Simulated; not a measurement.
## Geometry relaxation, with input and output: Mg12NO12F3 (part 3 of 3)

Mg12NO12F3 (slab, 28 atoms in the cell); DFT r2SCAN-D3(BJ), scalar-relativistic, plane waves, PAW, PAW set soft_1, no spin polarisation; cutoff 500 eV, 2×2×1 k-mesh, Fermi–Dirac smearing of 0.02 eV. The structure derives from an entry of the Crystallography Open Database. The input holds or restrains some coordinates. It belongs to a series of runs on one base structure; here: end point B relaxed.

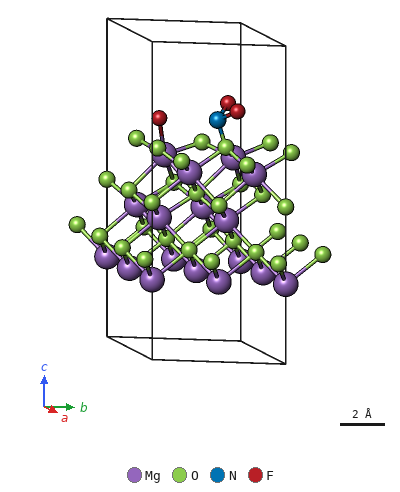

Fig. 1: The geometry at step 15 of the log (ball-and-stick view of the cell of the calculation, with the vacuum cut short, seen slightly off an axis; bonded neighbours outside the cell are drawn too).

## Trajectory as extended XYZ, continued
```
28
Lattice="6.2339 0.0000 0.0000 3.1169 5.3987 0.0000 0.0000 0.0000 18.3624" Properties=species:S:1:pos:R:3:forces:R:3 step=5 energy=-32768.22705
Mg    0.0000    0.0000    1.0000    0.0048  -0.0405   1.7510
O     4.6754    4.4989    2.2725    0.0184   0.0628  -1.4178
Mg    1.5585    2.6993    1.0000    0.0342   0.0222   1.7961
O     3.1169    1.7996    2.2725   -0.0091  -0.0399  -1.4059
Mg    3.1169    0.0000    1.0000   -0.0063   0.0022   1.7254
O     7.7923    4.4989    2.2725   -0.0321   0.0677  -1.4052
Mg    4.6754    2.6993    1.0000   -0.0376   0.0277   1.7889
O     6.2339    1.7996    2.2725    0.0032   0.0134  -1.7003
Mg    6.2272    3.6209    3.6001   -0.0251   0.0220  -0.0385
O     1.5199    2.7065    4.6457   -0.0119   0.0007  -0.0987
Mg    4.6783    0.9012    3.6056    0.0249   0.0027  -0.0210
O     3.1185    5.4519    4.6508   -0.0665   0.0014  -0.1313
Mg    3.1153    3.6329    3.6316    0.0106   0.0620   0.0008
O     4.7029    2.7050    4.6439    0.0119  -0.0537  -0.0623
Mg    1.5488    0.9015    3.6030   -0.0252  -0.0042  -0.0099
O     6.2214    5.4067    4.7039    0.0537   0.0124  -0.0120
Mg    3.1099    1.8755    5.9188   -0.0154   0.0728  -0.0916
O     4.7764    0.8585    6.9871    0.2536   0.1822  -0.1018
Mg    4.6248    4.5457    6.1582   -0.0703  -0.0588   0.0031
O     6.2067    3.6110    7.1203   -0.0239  -0.0120   0.1206
Mg    6.2181    1.8712    6.0226    0.0256  -0.1004  -0.1742
O     1.4181    0.8901    7.0270   -0.2970   0.0969  -0.1516
Mg    7.7885    4.5222    6.1255    0.0331  -0.1121  -0.0715
O     3.0898    3.5948    6.7468    0.0057   0.0514  -0.1868
N     6.3921    3.3129    8.4552   -0.0787  -0.0060  -0.0047
F     6.2288    6.3995    7.5936    0.0410  -0.1186   0.1797
F     6.4282    4.5473    9.1206    0.2189  -0.0884  -0.0658
F     5.1374    2.8635    8.9048   -0.0408  -0.0657  -0.2148
28
Lattice="6.2339 0.0000 0.0000 3.1169 5.3987 0.0000 0.0000 0.0000 18.3624" Properties=species:S:1:pos:R:3:forces:R:3 step=8 energy=-32768.42298
Mg    0.0000    0.0000    1.0000    0.0169  -0.0584   1.6752
O     4.6754    4.4989    2.2725    0.0465   0.0575  -1.5642
Mg    1.5585    2.6993    1.0000    0.0416   0.0234   1.7270
O     3.1169    1.7996    2.2725    0.0017  -0.0992  -1.6136
Mg    3.1169    0.0000    1.0000   -0.0195  -0.0068   1.6108
O     7.7923    4.4989    2.2725   -0.0732   0.0784  -1.6372
Mg    4.6754    2.6993    1.0000   -0.0459   0.0442   1.7069
O     6.2339    1.7996    2.2725   -0.0054   0.0010  -1.9812
Mg    6.2236    3.6164    3.5587    0.0161   0.0029   0.0013
O     1.5184    2.6891    4.5787   -0.0110   0.0230   0.0005
Mg    4.6701    0.8916    3.5582   -0.0075  -0.0142   0.0049
O     3.1053    5.4480    4.5843   -0.0127  -0.0254  -0.0068
Mg    3.1187    3.6220    3.6106   -0.0180  -0.0043   0.0268
O     4.7072    2.6782    4.5849    0.0130   0.0358   0.0241
Mg    1.5529    0.8886    3.5632    0.0049  -0.0076   0.0298
O     6.2300    5.3914    4.6674    0.0239  -0.0235  -0.0165
Mg    3.1038    1.8249    5.8896   -0.1032  -0.0216   0.0073
O     4.8191    0.8487    6.9298   -0.2210  -0.0022   0.1480
Mg    4.6405    4.5102    6.1094   -0.0422  -0.0114   0.0451
O     6.2304    3.5493    6.9960    0.0747  -0.1093   0.1819
Mg    6.2253    1.8278    5.8827    0.0846  -0.0262  -0.0317
O     1.3959    0.8650    6.9209   -0.1331   0.0226  -0.1515
Mg    7.7933    4.5014    6.0508    0.0440   0.0166   0.0280
O     3.0932    3.5632    6.6436   -0.0316   0.0141  -0.0398
N     6.3591    3.1424    8.2934   -0.2746   0.3650   0.0940
F     6.2755    6.2884    7.5486    0.4120  -0.0281   0.0298
F     6.9205    4.2687    8.9702   -0.2191  -0.4386  -0.1993
F     5.0183    3.1651    8.7879    0.4384   0.1921  -0.0998
28
Lattice="6.2339 0.0000 0.0000 3.1169 5.3987 0.0000 0.0000 0.0000 18.3624" Properties=species:S:1:pos:R:3:forces:R:3 step=12 energy=-32769.28208
Mg    0.0000    0.0000    1.0000    0.0353  -0.0611   1.8044
O     4.6754    4.4989    2.2725    0.0740   0.0194  -1.6391
Mg    1.5585    2.6993    1.0000    0.0715  -0.0178   1.8230
O     3.1169    1.7996    2.2725    0.0053  -0.1485  -1.6607
Mg    3.1169    0.0000    1.0000   -0.0487   0.0290   1.6741
O     7.7923    4.4989    2.2725   -0.1321   0.0636  -1.8883
Mg    4.6754    2.6993    1.0000   -0.0759   0.0353   1.7877
O     6.2339    1.7996    2.2725   -0.0891  -0.0154  -2.1140
Mg    6.2149    3.6072    3.5544   -0.0810   0.0427   0.0366
O     1.4973    2.6851    4.5492   -0.0311   0.1004  -0.0274
Mg    4.6438    0.8852    3.5524   -0.0739   0.0312   0.1674
O     3.0638    5.4204    4.5572    0.0049  -0.1158  -0.0401
Mg    3.1073    3.5861    3.6294    0.0747  -0.0743   0.0568
O     4.6957    2.6558    4.6042    0.1435   0.1978  -0.2262
Mg    1.5499    0.8686    3.5799    0.0180  -0.0383   0.0734
O     6.2492    5.3625    4.6795   -0.0619  -0.0547  -0.2324
Mg    2.9619    1.7107    6.0227    0.6477  -0.0954   0.2444
O     4.8965    0.7869    6.9555   -1.1806  -0.1089   0.4609
Mg    4.6129    4.4872    6.1305   -0.1794  -0.1193   0.1367
O     6.2171    3.5282    6.9642    0.0476   0.1401  -0.4021
Mg    6.2206    1.8108    5.8192   -0.5408   0.2138   0.0853
O     1.3730    0.8977    6.6808    0.2216  -0.3028   0.0834
Mg    7.8040    4.4434    6.0079   -0.1734   0.1771  -0.1202
O     3.0697    3.4966    6.6374    0.2686   0.0024  -0.0619
N     6.2294    3.1405    8.2377   -0.0309   0.0982   0.4135
F     6.8175    6.3722    7.8321    0.9869   0.1167  -0.4271
F     7.2527    3.9289    8.8359   -0.0817  -0.1213   0.0058
F     5.0582    3.7714    8.7888    0.1811   0.0051  -0.0140
28
Lattice="6.2339 0.0000 0.0000 3.1169 5.3987 0.0000 0.0000 0.0000 18.3624" Properties=species:S:1:pos:R:3:forces:R:3 step=15 energy=-32769.73374
Mg    0.0000    0.0000    1.0000    0.0603  -0.0499   1.9921
O     4.6754    4.4989    2.2725    0.0341   0.0002  -1.7302
Mg    1.5585    2.6993    1.0000    0.0817  -0.0343   1.9799
O     3.1169    1.7996    2.2725    0.0603  -0.0649  -1.6719
Mg    3.1169    0.0000    1.0000   -0.0669   0.0533   1.8407
O     7.7923    4.4989    2.2725   -0.1077   0.0547  -2.0825
Mg    4.6754    2.6993    1.0000   -0.0772   0.0306   1.8806
O     6.2339    1.7996    2.2725   -0.0893  -0.0034  -2.1714
Mg    6.2173    3.6180    3.5397    0.0082  -0.0116   0.0488
O     1.4924    2.7263    4.5548    0.0942  -0.0316   0.0346
Mg    4.6487    0.9006    3.5697    0.0401  -0.0132   0.0392
O     3.0520    5.4204    4.5871    0.0683  -0.0658  -0.0435
Mg    3.1384    3.5715    3.6523    0.0195   0.0127  -0.0861
O     4.7495    2.6801    4.6032   -0.1271   0.0009   0.0285
Mg    1.5655    0.8866    3.6424   -0.0162  -0.0060  -0.0671
O     6.2560    5.3609    4.6384   -0.0221   0.0279  -0.0074
Mg    3.1545    1.6805    6.1948   -0.1307   0.1464  -0.1259
O     4.8103    0.7766    6.8374   -0.1881   0.1344   0.0269
Mg    4.6750    4.4994    6.1390   -0.0351   0.0941  -0.0371
O     6.2920    3.5628    6.9609   -0.0515  -0.1269  -0.0868
Mg    6.2812    1.8024    5.8937    0.0275  -0.1357   0.0127
O     1.5171    0.9052    6.7194    0.0518  -0.0364  -0.0483
Mg    7.8702    4.3879    5.9162   -0.0382   0.0452   0.1581
O     3.1573    3.5103    6.6679    0.0238  -0.0333  -0.0773
N     6.2481    3.1802    8.2474    0.0415   0.1011   0.0853
F     7.2923    6.4718    8.1043    0.2952  -0.1194   0.0162
F     7.4180    3.7308    8.8182   -0.0572   0.0208   0.0429
F     5.2455    4.0367    8.8101    0.1013   0.0104   0.0501
28
Lattice="6.2339 0.0000 0.0000 3.1169 5.3987 0.0000 0.0000 0.0000 18.3624" Properties=species:S:1:pos:R:3:forces:R:3 step=19 energy=-32769.89134
Mg    0.0000    0.0000    1.0000    0.0468  -0.0273   1.9066
O     4.6754    4.4989    2.2725    0.0630  -0.0072  -1.7974
Mg    1.5585    2.6993    1.0000    0.0611  -0.0235   1.8994
O     3.1169    1.7996    2.2725    0.0378  -0.0622  -1.7217
Mg    3.1169    0.0000    1.0000   -0.0451   0.0325   1.7929
O     7.7923    4.4989    2.2725   -0.0645   0.0215  -2.0377
Mg    4.6754    2.6993    1.0000   -0.0526   0.0210   1.8323
O     6.2339    1.7996    2.2725   -0.0364   0.0371  -2.1109
Mg    6.2288    3.6059    3.5541    0.0007  -0.0052   0.1039
O     1.5312    2.7239    4.5723    0.0231  -0.0118   0.0747
Mg    4.6631    0.8991    3.5660   -0.0142   0.0186   0.0657
O     3.0956    5.4281    4.5595   -0.0655   0.0243   0.0260
Mg    3.1434    3.6006    3.6186   -0.0005  -0.0219   0.0806
O     4.7226    2.6826    4.6020    0.0234  -0.0798   0.0800
Mg    1.5784    0.8930    3.6061    0.0097   0.0150   0.0931
O     6.2639    5.3576    4.6312    0.0438   0.0489   0.0140
Mg    3.0850    1.8402    6.1121    0.0093  -0.0278  -0.0211
O     4.6918    0.8871    6.8105   -0.0429   0.1177   0.1881
Mg    4.6934    4.5646    6.1178    0.0508   0.0201  -0.0521
O     6.2800    3.5749    6.9767   -0.0245  -0.1044  -0.0380
Mg    6.2642    1.7863    5.9231   -0.0305   0.0417  -0.0870
O     1.5330    0.9549    6.7388    0.0282   0.0435  -0.0148
Mg    7.8501    4.4729    5.9632   -0.0192  -0.0528  -0.0818
O     3.1582    3.6352    6.7006   -0.0183  -0.0680  -0.0140
N     6.2338    3.3252    8.2958    0.1292   0.1649   0.0039
F     7.8042    6.3049    8.2448    0.0178   0.0184  -0.2157
F     7.5240    3.6825    8.7716   -0.2087  -0.0693   0.0015
F     5.4489    4.4029    8.8117    0.0775  -0.0642   0.0306
28
Lattice="6.2339 0.0000 0.0000 3.1169 5.3987 0.0000 0.0000 0.0000 18.3624" Properties=species:S:1:pos:R:3:forces:R:3 step=22 energy=-32769.90010
Mg    0.0000    0.0000    1.0000    0.0536  -0.0303   1.9340
O     4.6754    4.4989    2.2725    0.0676  -0.0155  -1.7363
Mg    1.5585    2.6993    1.0000    0.0608  -0.0246   1.9267
O     3.1169    1.7996    2.2725    0.0395  -0.0562  -1.6743
Mg    3.1169    0.0000    1.0000   -0.0539   0.0299   1.8124
O     7.7923    4.4989    2.2725   -0.0755   0.0194  -2.0146
Mg    4.6754    2.6993    1.0000   -0.0520   0.0290   1.8507
O     6.2339    1.7996    2.2725   -0.0367   0.0485  -2.0826
Mg    6.2279    3.6079    3.5643    0.0015  -0.0009  -0.0047
O     1.5305    2.7255    4.5816    0.0161  -0.0008  -0.0146
Mg    4.6601    0.9015    3.5671   -0.0007  -0.0004  -0.0015
O     3.0874    5.4317    4.5618    0.0027  -0.0119   0.0070
Mg    3.1455    3.5996    3.6315   -0.0029   0.0014  -0.0120
O     4.7255    2.6758    4.6117   -0.0082  -0.0072  -0.0005
Mg    1.5773    0.8945    3.6176   -0.0018   0.0014  -0.0042
O     6.2665    5.3633    4.6373   -0.0025   0.0079  -0.0045
Mg    3.0813    1.8420    6.1062   -0.0026  -0.0044   0.0170
O     4.6845    0.8981    6.8109    0.0024   0.0084   0.0054
Mg    4.6934    4.5704    6.1301    0.0009   0.0057  -0.0080
O     6.2771    3.5710    6.9745   -0.0006  -0.0052  -0.0158
Mg    6.2545    1.7900    5.9119   -0.0097   0.0161   0.0071
O     1.5263    0.9659    6.7334    0.0011  -0.0059  -0.0021
Mg    7.8470    4.4769    5.9571   -0.0093  -0.0097   0.0006
O     3.1528    3.6351    6.6981    0.0053   0.0077  -0.0025
N     6.2124    3.3306    8.2946    0.0241   0.0251   0.0170
F     7.8263    6.2971    8.2381   -0.0001  -0.0070  -0.0053
F     7.4985    3.6395    8.7858   -0.0347  -0.0122  -0.0059
F     5.4608    4.4343    8.8030    0.0161  -0.0084   0.0115
28
Lattice="6.2339 0.0000 0.0000 3.1169 5.3987 0.0000 0.0000 0.0000 18.3624" Properties=species:S:1:pos:R:3:forces:R:3 step=26 energy=-32769.90105
Mg    0.0000    0.0000    1.0000    0.0537  -0.0270   1.9310
O     4.6754    4.4989    2.2725    0.0679  -0.0227  -1.7415
Mg    1.5585    2.6993    1.0000    0.0587  -0.0274   1.9163
O     3.1169    1.7996    2.2725    0.0384  -0.0508  -1.6676
Mg    3.1169    0.0000    1.0000   -0.0544   0.0321   1.8073
O     7.7923    4.4989    2.2725   -0.0745   0.0194  -2.0165
Mg    4.6754    2.6993    1.0000   -0.0508   0.0258   1.8433
O     6.2339    1.7996    2.2725   -0.0398   0.0522  -2.0748
Mg    6.2266    3.6077    3.5621   -0.0003   0.0016   0.0057
O     1.5292    2.7275    4.5809    0.0039  -0.0030   0.0010
Mg    4.6595    0.9010    3.5685   -0.0015  -0.0006  -0.0003
O     3.0891    5.4286    4.5604   -0.0016   0.0020   0.0033
Mg    3.1437    3.5980    3.6281    0.0007  -0.0010   0.0031
O     4.7239    2.6755    4.6136   -0.0021  -0.0041  -0.0046
Mg    1.5764    0.8967    3.6170    0.0021  -0.0006   0.0022
O     6.2648    5.3632    4.6367   -0.0028   0.0005  -0.0047
Mg    3.0785    1.8443    6.1183   -0.0024   0.0069   0.0115
O     4.6839    0.8975    6.8129    0.0026  -0.0018  -0.0044
Mg    4.6867    4.5752    6.1168    0.0099  -0.0058  -0.0029
O     6.2696    3.5780    6.9750    0.0061   0.0048   0.0051
Mg    6.2497    1.7952    5.9137   -0.0004   0.0062  -0.0004
O     1.5204    0.9670    6.7328    0.0036   0.0023  -0.0052
Mg    7.8437    4.4770    5.9543   -0.0054   0.0001  -0.0016
O     3.1506    3.6407    6.7009   -0.0005  -0.0071  -0.0025
N     6.2004    3.3402    8.2960   -0.0110   0.0133   0.0114
F     7.8496    6.2657    8.2390   -0.0007   0.0008  -0.0008
F     7.5015    3.5819    8.7814   -0.0067  -0.0016  -0.0049
F     5.5076    4.4757    8.8135    0.0075  -0.0145  -0.0087
```

## Summary

| quantity | value |
| --- | --- |
| outcome | converged under the restraints of the input |
| electrons treated | 218 |
| free energy | −32769.9011 eV |
| Fermi energy | −0.113 eV |
| final volume | 617.98 Å³ |
| largest force (length of the vector) at the end, held atoms and coordinates included | 2.076 eV/Å |
| wall time | 11 min (CPU time 43 min) |
| peak memory | 2.8 GiB |

Notes on the run: the dispersion correction has no parameters fitted for this combination and takes those fitted for r2SCAN with other terms. The k-point mesh may be coarse for a cell of this size, so the results may not be converged.

Hardware: 4 threads of Arm Neoverse V2. The host was shared, and the program was a development build.
